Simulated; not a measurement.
**Geometry relaxation of BaTiO3 (part 1 of 3)**

BaTiO3 (10 atoms in the cell), computed with DFT r2SCAN, scalar-relativistic, plane waves, PAW, no spin polarisation.

The structure derives from an entry of the Crystallography Open Database. It belongs to a series of runs on one base structure; here: all atoms moved at random, sigma 0.15 A a component, cell strained at random, sigma 0.03; relaxed back. Figures and captions count atoms from 1; the log counts them from 0 in places.

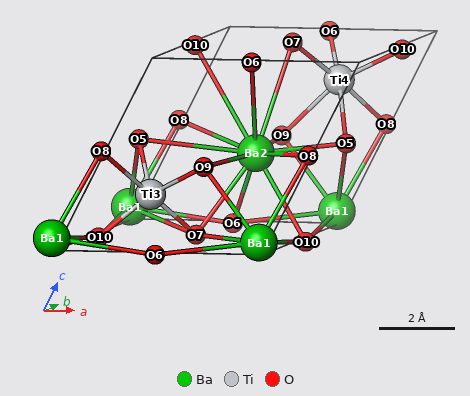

**Figure 1.** The structure as given in the input (ball-and-stick view of the cell of the calculation, set on other vectors, seen at an oblique angle; atoms are numbered from 1 in the order of the input). An atom can appear more than once, as a periodic image.

Input
```yaml
crystal:
  lattice:
    - [3.1184311771, -5.1598527825, 0.123742159]
    - [5.9035172063, -0.1924569108, 0.0557312426]
    - [3.053066548, -1.8749852719, 4.6305595258]
  atoms:
    - { symbol: Ba, position: [1.0480115437, 0.9945769754, 0.0185381382] }
    - { symbol: Ba, position: [0.4185315665, 0.5181563892, 0.503072806] }
    - { symbol: Ti, position: [0.7708162802, 0.6951681962, 0.7806295659] }
    - { symbol: Ti, position: [0.277009488, 0.2470951792, 0.2558209968] }
    - { symbol: O, position: [0.0104270386, 0.5193029827, 0.9695883886] }
    - { symbol: O, position: [0.5019392131, 0.0382594671, 0.4545189926] }
    - { symbol: O, position: [0.5149914609, 0.4960361015, 0.9987891226] }
    - { symbol: O, position: [0.0213980444, -0.0086262744, 0.5002986716] }
    - { symbol: O, position: [0.4911287941, -0.0001677263, 0.9539739689] }
    - { symbol: O, position: [-0.0329534296, 0.5214987093, 0.5008693488] }
basis:
  ecutwfc: 500
kpoints:
  mp_grid: { grid: [6, 6, 6] }
hamiltonian:
  xc: r2scan
scf:
  occupations: { method: gaussian, width: 0.05 }
output:
  forces: true
  stress: true
  eigenvalues: true
relax:
  adjacent_minimum: "off"
  f_tol: 0.01
  max_steps: 80
  cell: { stress_tol: 0.1 }
```

Command:
```bash
dft run input.yaml --threads 2 --pin off --max-ram 5120MiB --backend cpu --events-out ev --progress --plain --runs-dir out
```

The program's output
```
Engine: dft, aarch64-unknown-linux-gnu
Pseudopotentials: kind: paw
Pseudopotential: Ba, paw, valence charge 10, recommended cutoff 500 eV (meta_gga), Ba.paw
Pseudopotential: Ti, paw, valence charge 12, recommended cutoff 500 eV (meta_gga), Ti.paw
Pseudopotential: O, paw, valence charge 6, recommended cutoff 500 eV (meta_gga), O.paw
Functional definition: r2SCAN
  parameter k0 = 0.174
  parameter k1 = 0.065
  parameter a1 = 4.9479
  exchange = r2scan_x(k0 = k0, k1 = k1, a1 = a1)
  correlation = r2scan_c
Crystal: 10 atoms, lattice volume = 136.425 Å³
Basis set: ecut = 500 eV, 3455 PW (Γ), exchange–correlation on 180×180×180 points (64 copies of the dense FFT grid, shifted against one another)
Bands: 50, of which v1, the nominal top of the filled ones, is band 40 counted from 1 (39 counted from 0)
Symmetry: 1 space group operations
Space group: P1 (ITA 1), of the structure as read, at distance tolerance 5.1e-5 Å
k-points: 112 of 216 (time reversal used)
Non-local potential: Ba, projectors of the file, l = 0: 3, l = 1: 2, l = 2: 2, l = 3: 2
Non-local potential: Ti, projectors of the file, l = 0: 3, l = 1: 2, l = 2: 3, l = 3: 1
Non-local potential: O, projectors of the file, l = 0: 2, l = 1: 2, l = 2: 1
PAW form: soft (Blöchl's): semilocal exchange-correlation on the pseudo side does not see the compensation charge
PAW frozen core: Ba, regenerated for the run's functional (the file was generated under x = pbe(κ = 0.804, μ = 0.2195149727645171), c = pbe(β = 0.06672455060314922))
PAW frozen core: Ti, regenerated for the run's functional (the file was generated under x = pbe(κ = 0.804, μ = 0.2195149727645171), c = pbe(β = 0.06672455060314922))
PAW frozen core: O, regenerated for the run's functional (the file was generated under x = pbe(κ = 0.804, μ = 0.2195149727645171), c = pbe(β = 0.06672455060314922))
PAW one-centre angular grid: Ba, 302 points (default); XC on 160 Gauss nodes
PAW one-centre angular grid: Ti, 590 points (default); XC on 160 Gauss nodes
PAW one-centre angular grid: O, 302 points (default); XC on 160 Gauss nodes
Initial density: superposition of atomic densities (neutral atoms: chi_scale 0, normalization atom), corrected by the library's trained network
Initial wavefunctions: pseudopotential atomic-orbital guess
Functional: x = r2scan, c = r2scan; τ floored in thin density (d = 2e-4 eV/Å³)
SCF iter   1: F=—  HF=-20364.944210 eV  |F-HF|=—  |Δ(HF+E_count)|=         —  Δρ=2.23e-2  dr2=8.83e-1  dr2_τ=5.09e-1  ethr=1.77e-3  ⟨swp⟩=7.7  Hψ=25323  notcnv=0  defer=11
preconditioner: auto → Resta (q_TF=auto, 2.496 Å⁻¹)  ε∞=5.4  [insulator: Δε(μ)=2.441 eV  Ē_g=11.695 eV  σ=0.050 eV  W_gap=1.00  n_scr=30 (ndim 8)  ℏωp=24.6 eV  f_vac=0.007  D(μ)=0.00/eV (n_scr^D=0)  ε∞_Penn≈5.4]
SCF iter   2: F=—  HF=-20365.146960 eV  |F-HF|=—  |Δ(HF+E_count)|=   2.03e-1  Δρ=1.31e-2  dr2=1.68e-1  dr2_τ=5.38e-2  ethr=1.10e-3  ⟨swp⟩=3.9  Hψ=12327  notcnv=0  defer=241
SCF iter   3: F=—  HF=-20365.124916 eV  |F-HF|=—  |Δ(HF+E_count)|=   2.20e-2  Δρ=3.75e-3  dr2=1.51e-2  dr2_τ=1.12e-3  ethr=2.10e-4  ⟨swp⟩=2.0  Hψ=8255  notcnv=0  defer=241
SCF iter   4: F=—  HF=-20365.124092 eV  |F-HF|=—  |Δ(HF+E_count)|=   8.24e-4  Δρ=2.38e-3  dr2=8.64e-3  dr2_τ=9.49e-4  ethr=1.89e-5  ⟨swp⟩=2.0  Hψ=9248  notcnv=0  defer=241
SCF iter   5: F=—  HF=-20365.123038 eV  |F-HF|=—  |Δ(HF+E_count)|=   1.05e-3  Δρ=7.72e-4  dr2=8.30e-4  dr2_τ=8.11e-5  ethr=1.08e-5  ⟨swp⟩=2.0  Hψ=8124  notcnv=0  defer=241
SCF iter   6: F=—  HF=-20365.122966 eV  |F-HF|=—  |Δ(HF+E_count)|=   7.22e-5  Δρ=2.25e-4  dr2=7.71e-5  dr2_τ=6.84e-6  ethr=1.04e-6  ⟨swp⟩=2.2  Hψ=7573  notcnv=0  defer=241
SCF iter   7: F=—  HF=-20365.122954 eV  |F-HF|=—  |Δ(HF+E_count)|=   1.14e-5  Δρ=1.18e-4  dr2=1.70e-5  dr2_τ=2.18e-6  ethr=9.64e-8  ⟨swp⟩=2.0  Hψ=8400  notcnv=0  defer=241
SCF iter   8: F=—  HF=-20365.122953 eV  |F-HF|=—  |Δ(HF+E_count)|=   1.40e-6  Δρ=2.61e-5  dr2=9.13e-7  dr2_τ=1.05e-7  ethr=2.13e-8  ⟨swp⟩=2.0  Hψ=8682  notcnv=0  defer=241
SCF iter   9: F=—  HF=-20365.122953 eV  |F-HF|=—  |Δ(HF+E_count)|=   2.97e-7  Δρ=1.14e-5  dr2=1.85e-7  dr2_τ=1.90e-8  ethr=1.14e-9  ⟨swp⟩=2.0  Hψ=7338  notcnv=0  defer=241
SCF iter  10: F=-20365.122953 eV  HF=-20365.122953 eV  |F-HF|=2.95e-8  |Δ(HF+E_count)|=   5.39e-9  Δρ=5.81e-6  dr2=4.67e-8  dr2_τ=6.37e-9  ethr=1.25e-10  ⟨swp⟩=11.1  Hψ=23228  notcnv=0
SCF 1 converged in 10 iterations: F = -20365.122953 eV  dr2 = 4.67e-8
  greatest PAW one-centre occupation: 1.000 electrons in one spin orbital (limit 2), on the Ti atom at site 2 (counted from 0), in its partial waves of l = 1
relax step   1: F+E_penalty+E_count = -20365.12295306 eV  Δ(F+E_penalty+E_count) = +0.000e0 eV  max|allowed force component| = 3.820e0 eV/Å  Δτ_max = 0.0000 Å  P = +1.186 GPa  Ω = 136.425 Å³  (10 SCF iters, dr2 threshold 1.00e-7 eV, accepted)
Crystal: 10 atoms, lattice volume = 136.062 Å³
Basis set: ecut = 500 eV, 3467 PW (Γ), exchange–correlation on 180×180×180 points (64 copies of the dense FFT grid, shifted against one another)
Initial density: handed on by an earlier stage of this run
Initial wavefunctions: those handed on with the density
iter 1 solved again at ethr=4.98e-4 eV; its pass at ethr=3.10e-3 eV (dr2=3.99e-1 eV) is discarded
SCF iter   1: F=—  HF=-20366.511840 eV  |F-HF|=—  |Δ(HF+E_count)|=         —  Δρ=1.19e-2  dr2=4.05e-1  dr2_τ=1.12e0  ethr=4.98e-4  ⟨swp⟩=1.2  Hψ=29766  notcnv=0
preconditioner: auto → Resta (q_TF=auto, 2.497 Å⁻¹)  ε∞=5.7  [insulator: Δε(μ)=2.177 eV  Ē_g=11.357 eV  σ=0.050 eV  W_gap=1.00  n_scr=30 (ndim 8)  ℏωp=24.7 eV  f_vac=0.002  D(μ)=0.00/eV (n_scr^D=0)  ε∞_Penn≈5.7]
SCF iter   2: F=—  HF=-20366.585048 eV  |F-HF|=—  |Δ(HF+E_count)|=   7.32e-2  Δρ=6.42e-3  dr2=1.05e-1  dr2_τ=4.01e-3  ethr=4.98e-4  ⟨swp⟩=3.1  Hψ=9799  notcnv=0
SCF iter   3: F=—  HF=-20366.566239 eV  |F-HF|=—  |Δ(HF+E_count)|=   1.88e-2  Δρ=4.67e-3  dr2=4.27e-2  dr2_τ=4.12e-3  ethr=1.32e-4  ⟨swp⟩=3.1  Hψ=9679  notcnv=0  defer=5
SCF iter   4: F=—  HF=-20366.559229 eV  |F-HF|=—  |Δ(HF+E_count)|=   7.01e-3  Δρ=1.14e-3  dr2=2.39e-3  dr2_τ=1.94e-4  ethr=5.33e-5  ⟨swp⟩=2.5  Hψ=9018  notcnv=0  defer=88
SCF iter   5: F=—  HF=-20366.559312 eV  |F-HF|=—  |Δ(HF+E_count)|=   8.33e-5  Δρ=6.77e-4  dr2=5.61e-4  dr2_τ=6.62e-5  ethr=2.98e-6  ⟨swp⟩=2.0  Hψ=8295  notcnv=0  defer=88
SCF iter   6: F=—  HF=-20366.559340 eV  |F-HF|=—  |Δ(HF+E_count)|=   2.81e-5  Δρ=3.39e-4  dr2=1.64e-4  dr2_τ=1.95e-5  ethr=7.01e-7  ⟨swp⟩=2.0  Hψ=8475  notcnv=0  defer=88
SCF iter   7: F=—  HF=-20366.559332 eV  |F-HF|=—  |Δ(HF+E_count)|=   8.13e-6  Δρ=1.10e-4  dr2=1.09e-5  dr2_τ=1.39e-6  ethr=2.05e-7  ⟨swp⟩=2.1  Hψ=7250  notcnv=0  defer=88
SCF iter   8: F=—  HF=-20366.559335 eV  |F-HF|=—  |Δ(HF+E_count)|=   3.10e-6  Δρ=5.38e-5  dr2=3.59e-6  dr2_τ=4.58e-7  ethr=1.36e-8  ⟨swp⟩=2.0  Hψ=8808  notcnv=0  defer=88
SCF iter   9: F=-20366.559335 eV  HF=-20366.559335 eV  |F-HF|=2.00e-7  |Δ(HF+E_count)|=   1.44e-7  Δρ=1.96e-5  dr2=5.16e-7  dr2_τ=8.16e-8  ethr=1.25e-9  ⟨swp⟩=9.0  Hψ=25064  notcnv=0
SCF 2 converged in 9 iterations: F = -20366.559335 eV  dr2 = 5.16e-7
relax step   2: F+E_penalty+E_count = -20366.55933529 eV  Δ(F+E_penalty+E_count) = -1.436e0 eV  max|allowed force component| = 1.862e0 eV/Å  Δτ_max = 0.1949 Å  P = -2.373 GPa  Ω = 136.062 Å³  energy of the carried Pulay correction = +1.611e-4 eV  (9 SCF iters, dr2 threshold 1.00e-6 eV, accepted)
Crystal: 10 atoms, lattice volume = 132.287 Å³
Basis set: ecut = 500 eV, 3365 PW (Γ), exchange–correlation on 180×180×180 points (64 copies of the dense FFT grid, shifted against one another)
iter 1 solved again at ethr=6.35e-4 eV; its pass at ethr=3.10e-3 eV (dr2=5.08e-1 eV) is discarded
SCF iter   1: F=—  HF=-20367.457148 eV  |F-HF|=—  |Δ(HF+E_count)|=         —  Δρ=1.56e-2  dr2=5.21e-1  dr2_τ=2.60e0  ethr=6.35e-4  ⟨swp⟩=1.1  Hψ=27836  notcnv=0
preconditioner: auto → Resta (q_TF=auto, 2.509 Å⁻¹)  ε∞=5.1  [insulator: Δε(μ)=2.360 eV  Ē_g=12.704 eV  σ=0.050 eV  W_gap=1.00  n_scr=26 (ndim 8)  ℏωp=25.8 eV  f_vac=0.000  D(μ)=0.00/eV (n_scr^D=0)  ε∞_Penn≈5.1]
SCF iter   2: F=—  HF=-20367.556256 eV  |F-HF|=—  |Δ(HF+E_count)|=   9.91e-2  Δρ=8.39e-3  dr2=1.31e-1  dr2_τ=8.72e-3  ethr=6.35e-4  ⟨swp⟩=3.3  Hψ=11482  notcnv=0  defer=11
SCF iter   3: F=—  HF=-20367.542056 eV  |F-HF|=—  |Δ(HF+E_count)|=   1.42e-2  Δρ=6.18e-3  dr2=6.07e-2  dr2_τ=6.84e-3  ethr=1.64e-4  ⟨swp⟩=2.8  Hψ=9504  notcnv=0  defer=54
SCF iter   4: F=—  HF=-20367.532007 eV  |F-HF|=—  |Δ(HF+E_count)|=   1.00e-2  Δρ=1.35e-3  dr2=2.95e-3  dr2_τ=2.63e-4  ethr=7.59e-5  ⟨swp⟩=2.2  Hψ=8665  notcnv=0  defer=69
SCF iter   5: F=—  HF=-20367.532247 eV  |F-HF|=—  |Δ(HF+E_count)|=   2.39e-4  Δρ=7.15e-4  dr2=5.06e-4  dr2_τ=5.78e-5  ethr=3.69e-6  ⟨swp⟩=2.0  Hψ=8123  notcnv=0  defer=69
SCF iter   6: F=—  HF=-20367.532339 eV  |F-HF|=—  |Δ(HF+E_count)|=   9.22e-5  Δρ=3.15e-4  dr2=1.00e-4  dr2_τ=1.82e-5  ethr=6.32e-7  ⟨swp⟩=2.0  Hψ=8422  notcnv=0  defer=69
SCF iter   7: F=—  HF=-20367.532341 eV  |F-HF|=—  |Δ(HF+E_count)|=   2.42e-6  Δρ=1.16e-4  dr2=1.36e-5  dr2_τ=2.03e-6  ethr=1.25e-7  ⟨swp⟩=2.0  Hψ=8416  notcnv=0  defer=69
SCF iter   8: F=—  HF=-20367.532343 eV  |F-HF|=—  |Δ(HF+E_count)|=   1.38e-6  Δρ=4.50e-5  dr2=2.44e-6  dr2_τ=2.85e-7  ethr=1.70e-8  ⟨swp⟩=2.0  Hψ=8414  notcnv=0  defer=69
SCF iter   9: F=-20367.532343 eV  HF=-20367.532343 eV  |F-HF|=3.05e-7  |Δ(HF+E_count)|=   3.39e-7  Δρ=1.92e-5  dr2=5.60e-7  dr2_τ=6.46e-8  ethr=1.25e-9  ⟨swp⟩=7.7  Hψ=24710  notcnv=0
SCF 3 converged in 9 iterations: F = -20367.532343 eV  dr2 = 5.60e-7
  greatest PAW one-centre occupation: 0.999 electrons in one spin orbital (limit 2), on the Ti atom at site 2 (counted from 0), in its partial waves of l = 0
relax step   3: F+E_penalty+E_count = -20367.53234269 eV  Δ(F+E_penalty+E_count) = -9.730e-1 eV  max|allowed force component| = 5.879e-1 eV/Å  Δτ_max = 0.2000 Å  P = -2.010 GPa  Ω = 132.287 Å³  energy of the carried Pulay correction = +1.862e-3 eV  (9 SCF iters, dr2 threshold 1.00e-6 eV, accepted)
Crystal: 10 atoms, lattice volume = 130.349 Å³
Basis set: ecut = 500 eV, 3335 PW (Γ), exchange–correlation on 180×180×180 points (64 copies of the dense FFT grid, shifted against one another)
iter 1 solved again at ethr=2.08e-4 eV; its pass at ethr=3.10e-3 eV (dr2=1.66e-1 eV) is discarded
SCF iter   1: F=—  HF=-20367.408110 eV  |F-HF|=—  |Δ(HF+E_count)|=         —  Δρ=1.15e-2  dr2=1.68e-1  dr2_τ=1.70e0  ethr=2.08e-4  ⟨swp⟩=1.5  Hψ=29337  notcnv=0
preconditioner: auto → Resta (q_TF=auto, 2.515 Å⁻¹)  ε∞=5.2  [insulator: Δε(μ)=2.645 eV  Ē_g=12.741 eV  σ=0.050 eV  W_gap=1.00  n_scr=26 (ndim 8)  ℏωp=26.0 eV  f_vac=0.000  D(μ)=0.00/eV (n_scr^D=0)  ε∞_Penn≈5.2]
SCF iter   2: F=—  HF=-20367.679489 eV  |F-HF|=—  |Δ(HF+E_count)|=   2.71e-1  Δρ=6.00e-3  dr2=4.70e-2  dr2_τ=3.75e-3  ethr=2.08e-4  ⟨swp⟩=2.8  Hψ=11283  notcnv=0
SCF iter   3: F=—  HF=-20367.674200 eV  |F-HF|=—  |Δ(HF+E_count)|=   5.29e-3  Δρ=3.41e-3  dr2=1.46e-2  dr2_τ=2.33e-3  ethr=5.87e-5  ⟨swp⟩=2.3  Hψ=9933  notcnv=0
SCF iter   4: F=—  HF=-20367.672166 eV  |F-HF|=—  |Δ(HF+E_count)|=   2.03e-3  Δρ=8.38e-4  dr2=6.62e-4  dr2_τ=6.34e-5  ethr=1.83e-5  ⟨swp⟩=2.0  Hψ=9165  notcnv=0
SCF iter   5: F=—  HF=-20367.672425 eV  |F-HF|=—  |Δ(HF+E_count)|=   2.59e-4  Δρ=4.15e-4  dr2=1.80e-4  dr2_τ=1.84e-5  ethr=8.27e-7  ⟨swp⟩=2.3  Hψ=8721  notcnv=0
SCF iter   6: F=—  HF=-20367.672476 eV  |F-HF|=—  |Δ(HF+E_count)|=   5.03e-5  Δρ=3.06e-4  dr2=1.16e-4  dr2_τ=1.42e-5  ethr=2.25e-7  ⟨swp⟩=2.0  Hψ=8990  notcnv=0
SCF iter   7: F=—  HF=-20367.672458 eV  |F-HF|=—  |Δ(HF+E_count)|=   1.76e-5  Δρ=6.45e-5  dr2=2.43e-6  dr2_τ=4.09e-7  ethr=1.45e-7  ⟨swp⟩=2.0  Hψ=7933  notcnv=0
SCF iter   8: F=-20367.672459 eV  HF=-20367.672459 eV  |F-HF|=1.74e-7  |Δ(HF+E_count)|=   1.03e-6  Δρ=2.15e-5  dr2=4.93e-7  dr2_τ=6.94e-8  ethr=1.25e-9  ⟨swp⟩=7.0  Hψ=24457  notcnv=0
SCF 4 converged in 8 iterations: F = -20367.672459 eV  dr2 = 4.93e-7
  greatest PAW one-centre occupation: 1.000 electrons in one spin orbital (limit 2), on the Ti atom at site 3 (counted from 0), in its partial waves of l = 1
relax step   4: F+E_penalty+E_count = -20367.67245901 eV  Δ(F+E_penalty+E_count) = -1.401e-1 eV  max|allowed force component| = 5.009e-2 eV/Å  Δτ_max = 0.1112 Å  P = +0.076 GPa  Ω = 130.349 Å³  energy of the carried Pulay correction = +2.754e-3 eV  (8 SCF iters, dr2 threshold 1.00e-6 eV, accepted)
```

Timing: the r2SCAN cell relaxation behind this (10 atoms in its input) took 10 min of wall time on 2 threads of Arm Neoverse V2, with a peak memory of 1.2 GiB. The host was shared, and the program was a development build.
